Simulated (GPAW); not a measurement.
PbF2 (Fluorocronite), treated twice.

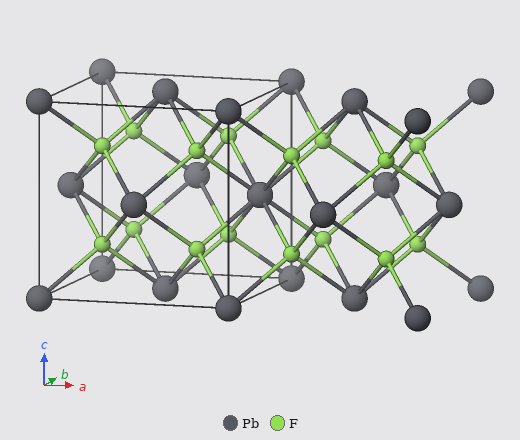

The structure (lead dark grey, fluorine green). 2×1×1 conventional cells are drawn. Some periodic images of atoms are drawn too.

The database entry behind the starting cell differs from later determinations by our own check (0.1 to 0.3 % short, probably kX units), so it need not match the best structure at ambient conditions.

Symmetry: Fm-3m, No. 225, cubic system. The conventional cell has a = 5.927 Å, b = 5.927 Å, c = 5.927 Å, α = 90.00°, β = 90.00°, γ = 90.00°. Nearest to Pb lie 8 F at 2.57 Å. F has 4 Pb at 2.57 Å nearest. Farther neighbours and most contacts between anions are not listed.

```xyz
3
Lattice="0.0000 2.9637 2.9637 2.9637 0.0000 2.9637 2.9637 2.9637 0.0000" Properties=species:S:1:pos:R:3 pbc="T T T"
Pb    0.0000    0.0000    0.0000
F     1.4818    1.4818    1.4818
F     4.4455    4.4455    4.4455
```

The cell and positions come from the Crystallography Open Database and are kept as given unless a step says otherwise. This is not the form that PbF2 usually takes at ambient conditions. Spin-orbit coupling is left out unless a run names it.

The first (GPAW, G0W0 on PBE, PAW, 4×4×4 mesh, 155 bands, screening to 120 eV, Godby-Needs plasmon pole) moved the gap on the mesh from 4.35 eV to 6.04 eV.

**Question.** What gap does the second give (GPAW, one-shot Hartree-Fock on PBE, PAW, 4×4×4 mesh, static)?

12.96 eV, that is +6.92 eV from the first. Without screening, exchange opens the gap far too much.

The 4×4×4 mesh is coarse for this cell, which bears on the long-range parts of exchange and screening.

Measured cost of this study's runs, whether or not they are used above (GPAW, PbF2, 3 atoms, cutoff 600 eV), all on 4 MPI ranks of Arm Neoverse V2, shared host:

| run | level | k-mesh | bands | screening cutoff | frequencies | wall time |
| --- | --- | --- | --- | --- | --- | --- |
| SCF | PBE | 8×8×8 | – | – | – | 6.8 s |
| states at fixed density | PBE | 4×4×4 | 344 | – | – | 13 s |
| G0W0 | PBE | 4×4×4 | 155 | 120 eV | plasmon pole | 49 s |
| hybrid levels | Hartree-Fock on PBE | 4×4×4 | – | – | – | 3.3 s |

Each time is that of one step. Some steps read the files of earlier runs, which need not all be listed here.

[Paths, hosts, dates, memory and timing lines, banners, echoed tables and standing remarks are left out of the program output.]

[Logs are printed without paths, hosts, clocks, repeated set-up lines and the standing remarks that a program may print on its own settings, such as how far it seeks lower states.]

[Runs of the session that timed out or met a known fault of the program may be left out.]

[Hosts, paths, dates, database ids (printed as entryN), source tags and the programs' standing remarks are cut or masked in the printed files.]
